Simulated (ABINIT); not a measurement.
## Single-point calculation of HfN

- system: HfN (P6₃/mmc, 4 atoms in the cell)
- method: Kohn-Sham DFT of a periodic cell, LDA, PseudoDojo NC SR LDA v0.4.1 standard, no spin polarisation (ABINIT 10.8.3)

The structure derives from a Materials Project entry.

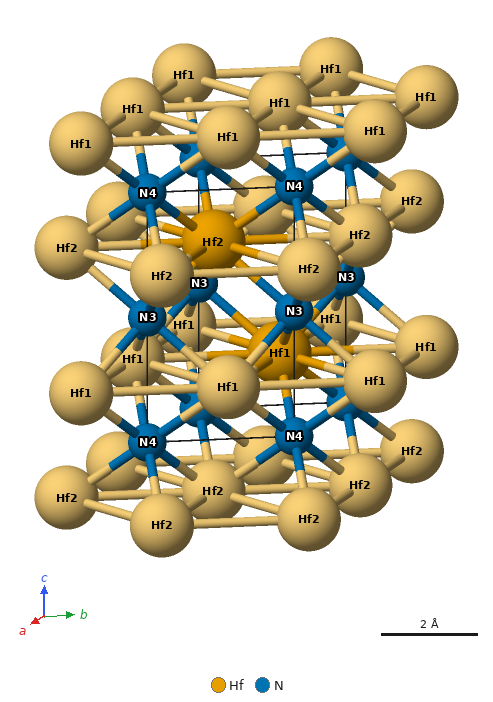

**Figure 1.** The input geometry (ball-and-stick view of the cell of the calculation, seen slightly off an axis; neighbours outside the cell are drawn fainter; atoms are numbered from 1 in the order of the input). An atom can appear more than once, as a periodic image.

Input file:
```
# Pseudopotentials
pp_dirpath "./"
pseudos "Hf.upf, N.upf"

# Structure
acell 5.9222278612 5.9222278612 10.2362074715
rprim
     1.0000000000     0.0000000000     0.0000000000
    -0.5000000000     0.8660254038     0.0000000000
     0.0000000000     0.0000000000     1.0000000000
ntypat 2
znucl 72 7
natom 4
typat 1 1 2 2
xred
     0.3333333333     0.6666666667     0.2500000000
     0.6666666667     0.3333333333     0.7500000000
     0.0000000000     0.0000000000     0.5000000000
     0.0000000000     0.0000000000     0.0000000000

# Plane-wave basis
ecut 35.0

# k points
kptopt 1
ngkpt 8 8 4
nshiftk 1
shiftk 0.0 0.0 0.0

# Exchange and correlation
ixc 7

# Bands and occupations
nband 21
occopt 3
tsmear 0.05 eV

# SCF cycle
nstep 100
tolvrs 1.0e-10

# Output
iomode 3
prtwf 0
prtden 0
prteig 0
prtebands 0
enunit 2
```

Machine: 1 thread of Arm Neoverse V1, 112 GiB of memory available, shared host.

Run as:
```bash
abinit run.abi > log 2>&1
```

Output:
```
.Version 10.8.3 of ABINIT
 Symmetries : space group P6_3/m m c (#194); Bravais hP (primitive hexag.)
================================================================================
 Values of the parameters that define the memory need of the present run
     intxc =       0    ionmov =       0      iscf =       7    lmnmax =       8
     lnmax =       8     mgfft =      60  mpssoang =       4    mqgrid =    3001
     natom =       4  nloc_mem =       1    nspden =       1   nspinor =       1
    nsppol =       1      nsym =      24    n1xccc =    2501    ntypat =       2
    occopt =       3   xclevel =       1
       mpw =        3098          nfft =       61440          nkpt =          30
================================================================================
================================================================================

--------------------------------------------------------------------------------
------------- Echo of variables that govern the present computation ------------
--------------------------------------------------------------------------------
 -outvars: echo values of preprocessed input variables --------
            acell      5.9222278612E+00  5.9222278612E+00  1.0236207472E+01 Bohr
              amu      1.78490000E+02  1.40067400E+01
             ecut      3.50000000E+01 Hartree
           enunit           2
              ixc           7
         kptrlatt        8    0    0      0    8    0      0    0    4
          kptrlen      4.09448299E+01
            natom           4
            nband          21
            ngfft          32      32      60
             nkpt          30
            nstep         100
             nsym          24
           ntypat           2
           occopt           3
           prtden           0
        prtebands           0
           prteig           0
            prtwf           0
            rprim      1.0000000000E+00  0.0000000000E+00  0.0000000000E+00
                      -5.0000000000E-01  8.6602540380E-01  0.0000000000E+00
                       0.0000000000E+00  0.0000000000E+00  1.0000000000E+00
          spgroup         194
           tolvrs      1.00000000E-10
           tsmear      1.83746611E-03 Hartree
            typat      1  1  2  2
           xangst     -5.3419797456E-17  1.8093626389E+00  1.3541919291E+00
                       1.5669540099E+00  9.0468131944E-01  4.0625757872E+00
                       0.0000000000E+00  0.0000000000E+00  2.7083838582E+00
                       0.0000000000E+00  0.0000000000E+00  0.0000000000E+00
            xcart     -1.0094878689E-16  3.4191998499E+00  2.5590518679E+00
                       2.9611139306E+00  1.7095999250E+00  7.6771556036E+00
                       0.0000000000E+00  0.0000000000E+00  5.1181037358E+00
                       0.0000000000E+00  0.0000000000E+00  0.0000000000E+00
             xred      3.3333333333E-01  6.6666666667E-01  2.5000000000E-01
                       6.6666666667E-01  3.3333333333E-01  7.5000000000E-01
                       0.0000000000E+00  0.0000000000E+00  5.0000000000E-01
                       0.0000000000E+00  0.0000000000E+00  0.0000000000E+00
            znucl       72.00000    7.00000

================================================================================

 chkinp: Checking input parameters for consistency.

================================================================================
== DATASET  1 ==================================================================

--- !DatasetInfo
iteration_state: {dtset: 1, }
dimensions: {natom: 4, nkpt: 30, mband: 21, nsppol: 1, nspinor: 1, nspden: 1, mpw: 3098, }
cutoff_energies: {ecut:  35.0, pawecutdg:  -1.0, }
electrons: {nelect:   3.40000000E+01, charge:   0.00000000E+00, occopt:   3.00000000E+00, tsmear:   1.83746611E-03, }
meta: {optdriver: 0, ionmov: 0, optcell: 0, iscf: 7, paral_kgb: 0, }
...

 Exchange-correlation functional for the present dataset will be:
  LDA: Perdew-Wang 92 LSD fit to Ceperley-Alder data - ixc=7
  J.P.Perdew and Y.Wang, PRB 45, 13244 (1992)

 Real(R)+Recip(G) space primitive vectors, cartesian coordinates (Bohr,Bohr^-1):
 R(1)=  5.9222279  0.0000000  0.0000000  G(1)=  0.1688554  0.0974887  0.0000000
 R(2)= -2.9611139  5.1287998  0.0000000  G(2)=  0.0000000  0.1949774  0.0000000
 R(3)=  0.0000000  0.0000000 10.2362075  G(3)=  0.0000000  0.0000000  0.0976924
 Unit cell volume ucvol=  3.1091376E+02 bohr^3
 Angles (23,13,12)=  9.00000000E+01  9.00000000E+01  1.20000000E+02 degrees

 getcut: wavevector=  0.0000  0.0000  0.0000  ngfft=  32  32  60
         ecut(hartree)=     35.000   => boxcut(ratio)=   2.02892

--- Pseudopotential description ------------------------------------------------
- pspini: atom type   1  psp file is ./Hf.upf
12 -1012 3 -1 1618                            pspcod,pspxc,lmax,lloc,mmax
     nproj     2     2     2     2

- pspini: atom type   2  psp file is ./N.upf
12 -1012 1 -1 1058                            pspcod,pspxc,lmax,lloc,mmax
     nproj     2     2     0     0

   1.85273972E+03                                ecore*ucvol(ha*bohr**3)
--------------------------------------------------------------------------------

================================================================================

--- !BeginCycle
iteration_state: {dtset: 1, }
solver: {iscf: 7, nstep: 100, nline: 4, wfoptalg: 0, }
tolerances: {tolvrs: 1.00E-10, }
...

     iter   Etot(hartree)      deltaE(h)  residm     vres2
 ETOT  1  -133.56124182037    -1.336E+02 1.186E-01 1.139E+03
 ETOT  2  -133.34527221218     2.160E-01 3.639E-02 1.863E+03
 ETOT  3  -133.91185141387    -5.666E-01 1.136E-02 1.568E+01
 ETOT  4  -133.91688265344    -5.031E-03 5.134E-03 2.604E+00
 ETOT  5  -133.91756080674    -6.782E-04 4.656E-03 2.181E-02
 ETOT  6  -133.91756774063    -6.934E-06 1.920E-03 6.012E-04
 ETOT  7  -133.91756796557    -2.249E-07 1.853E-03 1.329E-05
 ETOT  8  -133.91756796920    -3.628E-09 7.269E-04 4.635E-07
 ETOT  9  -133.91756796929    -8.953E-11 4.775E-04 3.371E-09
 ETOT 10  -133.91756796929    -2.188E-12 4.227E-04 6.193E-11

 At SCF step   10       vres2   =  6.19E-11 < tolvrs=  1.00E-10 =>converged.

 Cartesian components of stress tensor (hartree/bohr^3)
  sigma(1 1)=  4.48876385E-04  sigma(3 2)=  0.00000000E+00
  sigma(2 2)=  4.48876385E-04  sigma(3 1)=  0.00000000E+00
  sigma(3 3)=  4.56626126E-04  sigma(2 1)=  0.00000000E+00

--- !ResultsGS
iteration_state: {dtset: 1, }
comment   : Summary of ground state results
lattice_vectors:
- [  5.9222279,   0.0000000,   0.0000000, ]
- [ -2.9611139,   5.1287998,   0.0000000, ]
- [  0.0000000,   0.0000000,  10.2362075, ]
lattice_lengths: [   5.92223,    5.92223,   10.23621, ]
lattice_angles: [ 90.000,  90.000, 120.000, ] # degrees, (23, 13, 12)
lattice_volume:   3.1091376E+02
convergence: {deltae: -2.188E-12, res2:  6.193E-11, residm:  4.227E-04, diffor: null, }
etotal    :  -1.33917568E+02
entropy   :   0.00000000E+00
fermie    :   4.76969904E-01
cartesian_stress_tensor: # hartree/bohr^3
- [  4.48876385E-04,   0.00000000E+00,   0.00000000E+00, ]
- [  0.00000000E+00,   4.48876385E-04,   0.00000000E+00, ]
- [  0.00000000E+00,   0.00000000E+00,   4.56626126E-04, ]
pressure_GPa:  -1.3282E+01
xred      :
- [  3.3333E-01,   6.6667E-01,   2.5000E-01, Hf]
- [  6.6667E-01,   3.3333E-01,   7.5000E-01, Hf]
- [  0.0000E+00,   0.0000E+00,   5.0000E-01,  N]
- [  0.0000E+00,   0.0000E+00,   0.0000E+00,  N]
cartesian_forces: # hartree/bohr
- [ -1.13666904E-28,  -6.56256176E-29,  -0.00000000E+00, ]
- [  1.59133666E-28,   9.18758647E-29,  -0.00000000E+00, ]
- [ -2.27333808E-29,  -1.31251235E-29,  -0.00000000E+00, ]
- [ -2.27333808E-29,  -1.31251235E-29,  -0.00000000E+00, ]
force_length_stats: {min:   2.62502470E-29, max:   1.83751729E-28, mean:   9.18758647E-29, }
...

 Integrated electronic density in atomic spheres:
 ------------------------------------------------
 Atom  Sphere_radius  Integrated_density
    1        2.00000          8.46170118
    2        2.00000          8.46170118
    3        2.00000          5.23292153
    4        2.00000          5.23292153
================================================================================

 ----iterations are completed or convergence reached----

 Mean square residual over all n,k,spin=   31.085E-07; max=  42.273E-05
 reduced coordinates (array xred) for    4 atoms
       0.333333333333      0.666666666667      0.250000000000
       0.666666666667      0.333333333333      0.750000000000
       0.000000000000      0.000000000000      0.500000000000
       0.000000000000      0.000000000000      0.000000000000
 rms dE/dt=  3.4762E-28; max dE/dt=  5.3853E-28; dE/dt below (all hartree)
    1       0.000000000000      0.000000000000      0.000000000000
    2      -0.000000000000      0.000000000000      0.000000000000
    3       0.000000000000      0.000000000000      0.000000000000
    4       0.000000000000      0.000000000000      0.000000000000

 cartesian coordinates (angstrom) at end:
    1     -0.00000000000000     1.80936263887713     1.35419192907951
    2      1.56695400989789     0.90468131943856     4.06257578723852
    3      0.00000000000000     0.00000000000000     2.70838385815901
    4      0.00000000000000     0.00000000000000     0.00000000000000

 cartesian forces (hartree/bohr) at end:
    1     -0.00000000000000    -0.00000000000000    -0.00000000000000
    2      0.00000000000000     0.00000000000000    -0.00000000000000
    3     -0.00000000000000    -0.00000000000000    -0.00000000000000
    4     -0.00000000000000    -0.00000000000000    -0.00000000000000
 frms,max,avg= 6.6061673E-29 1.5913367E-28   0.000E+00  0.000E+00  0.000E+00 h/b

 cartesian forces (eV/Angstrom) at end:
    1     -0.00000000000000    -0.00000000000000    -0.00000000000000
    2      0.00000000000000     0.00000000000000    -0.00000000000000
    3     -0.00000000000000    -0.00000000000000    -0.00000000000000
    4     -0.00000000000000    -0.00000000000000    -0.00000000000000
 frms,max,avg= 3.3970278E-27 8.1829821E-27   0.000E+00  0.000E+00  0.000E+00 e/A
 length scales=  5.922227861200  5.922227861200 10.236207471500 bohr
              =  3.133908019796  3.133908019796  5.416767716318 angstroms
 Fermi (or HOMO) energy (hartree) =   0.47697   Average Vxc (hartree)=  -0.49810
 Eigenvalues (hartree) for nkpt=  30  k points:
 kpt#   1, nband= 21, wtk=  0.00391, kpt=  0.0000  0.0000  0.0000 (reduced coord)
  -1.80579   -1.80401   -0.67946   -0.64747   -0.64401   -0.64401   -0.64176   -0.64176
  -0.13827   -0.02772    0.16608    0.30860    0.30860    0.35153    0.35153    0.41982
   0.45908    0.50804    0.50804    0.52608    0.54924
      occupation numbers for kpt#   1
   2.00000    2.00000    2.00000    2.00000    2.00000    2.00000    2.00000    2.00000
   2.00000    2.00000    2.00000    2.00000    2.00000    2.00000    2.00000    2.00000
   1.99988    0.00000    0.00000    0.00000    0.00000
 prteigrs : prtvol=0 or 1, do not print more k-points.

 Fermi (or HOMO) energy (eV) =  12.97901   Average Vxc (eV)= -13.55392
 Eigenvalues (   eV  ) for nkpt=  30  k points:
 kpt#   1, nband= 21, wtk=  0.00391, kpt=  0.0000  0.0000  0.0000 (reduced coord)
 -49.13799  -49.08964  -18.48892  -17.61851  -17.52443  -17.52443  -17.46327  -17.46327
  -3.76254   -0.75421    4.51937    8.39749    8.39749    9.56569    9.56569   11.42385
  12.49232   13.82445   13.82445   14.31543   14.94563
 prteigrs : prtvol=0 or 1, do not print more k-points.

--- !EnergyTerms
iteration_state     : {dtset: 1, }
comment             : Components of total free energy in Hartree
kinetic             :  4.33748231961155E+01
hartree             :  1.36647213584541E+01
xc                  : -3.45342576103821E+01
Ewald energy        : -1.05992140742299E+02
psp_core            :  5.95901493270166E+00
local_psp           : -5.93462302135899E+01
non_local_psp       :  2.95720480132576E+00
internal            : -1.33916864277674E+02
'-kT*entropy'       : -7.03691615717527E-04
total_energy        : -1.33917567969290E+02
total_energy_eV     : -3.64408266713477E+03
band_energy         : -1.10104038279090E+01
...

 Cartesian components of stress tensor (hartree/bohr^3)
  sigma(1 1)=  4.48876385E-04  sigma(3 2)=  0.00000000E+00
  sigma(2 2)=  4.48876385E-04  sigma(3 1)=  0.00000000E+00
  sigma(3 3)=  4.56626126E-04  sigma(2 1)=  0.00000000E+00

-Cartesian components of stress tensor (GPa)         [Pressure= -1.3282E+01 GPa]
- sigma(1 1)=  1.32063992E+01  sigma(3 2)=  0.00000000E+00
- sigma(2 2)=  1.32063992E+01  sigma(3 1)=  0.00000000E+00
- sigma(3 3)=  1.34344045E+01  sigma(2 1)=  0.00000000E+00

== END DATASET(S) ==============================================================
================================================================================

 -outvars: echo values of variables after computation  --------
            acell      5.9222278612E+00  5.9222278612E+00  1.0236207472E+01 Bohr
           etotal     -1.3391756797E+02
            fcart     -1.1366690400E-28 -6.5625617623E-29 -0.0000000000E+00
                       1.5913366561E-28  9.1875864673E-29 -0.0000000000E+00
                      -2.2733380801E-29 -1.3125123525E-29 -0.0000000000E+00
                      -2.2733380801E-29 -1.3125123525E-29 -0.0000000000E+00
            rprim      1.0000000000E+00  0.0000000000E+00  0.0000000000E+00
                      -5.0000000000E-01  8.6602540380E-01  0.0000000000E+00
                       0.0000000000E+00  0.0000000000E+00  1.0000000000E+00
           strten      4.4887638543E-04  4.4887638473E-04  4.5662612636E-04
                       0.0000000000E+00  0.0000000000E+00  0.0000000000E+00
           xangst     -5.3419797456E-17  1.8093626389E+00  1.3541919291E+00
                       1.5669540099E+00  9.0468131944E-01  4.0625757872E+00
                       0.0000000000E+00  0.0000000000E+00  2.7083838582E+00
                       0.0000000000E+00  0.0000000000E+00  0.0000000000E+00
             xred      3.3333333333E-01  6.6666666667E-01  2.5000000000E-01
                       6.6666666667E-01  3.3333333333E-01  7.5000000000E-01
                       0.0000000000E+00  0.0000000000E+00  5.0000000000E-01
                       0.0000000000E+00  0.0000000000E+00  0.0000000000E+00
 Calculation completed.
```

Key numbers:

```csv
quantity,value
outcome,converged
space group (tolerance 0.01 Å),P6₃/mmc (194)
electrons treated,34
free energy,−3644.0827 eV
Fermi energy,12.979 eV
gap on the k-point mesh,none (metallic)
pressure,−13.28 GPa
largest force (length of the vector),under 0.001 eV/Å
wall time,67 s
peak memory,0.09 GiB
```

Notes:

Spin–orbit coupling is left out, which matters for Hf. The cell is under a tension of 13.3 GPa at this level, so it is not at its equilibrium volume.
